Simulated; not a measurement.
# HfO₂: ε₂ with and without spin–orbit coupling

HfO₂ in the cubic space group Fm3̄m; a = 5.115 Å. Both runs use PBE on 10 × 10 × 10 k-points, from independent transitions between the bands; one adds spin–orbit coupling. The plot shows ε₂.

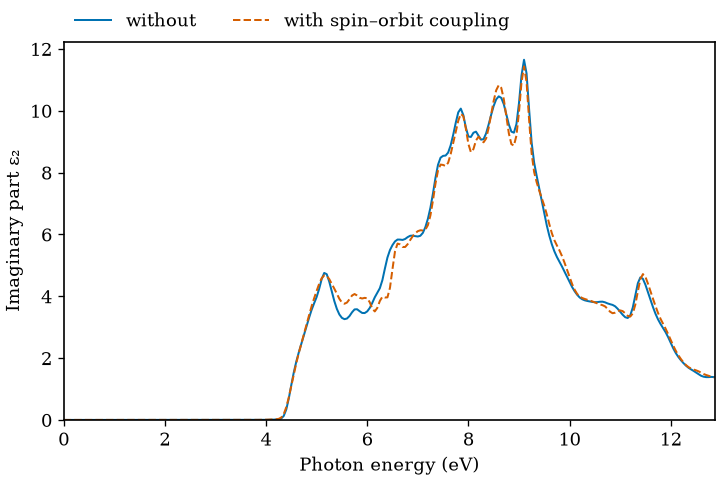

| run | smallest vertical gap (eV) | ε∞ |
| --- | --- | --- |
| without | 3.72 | 5.49 |
| with spin–orbit coupling | 3.72 | 5.49 |

The smallest vertical gap changes by less than 0.02 eV. In the range drawn the two curves lie at most 11 % of the tallest peak apart. Small bumps can be left over from the k-mesh. The attraction between electron and hole is left out; it would move strength to lower energies. Local fields are left out. PBE as a rule gives too small a gap.

As a pure bulk crystal this form is stable only at raised temperature.

Unless a measurement is named, the values are calculated.

What the underlying runs cost (SCF and optical response, HfO2, 3 atoms, k-mesh 8×8×8, cutoff 420 eV, dense mesh 10×10×10), all on 4 threads of Arm Neoverse V1, shared host:

| level | wall time |
| --- | --- |
| PBE | 9.6 s |
| PBE, spin-orbit | 74 s |
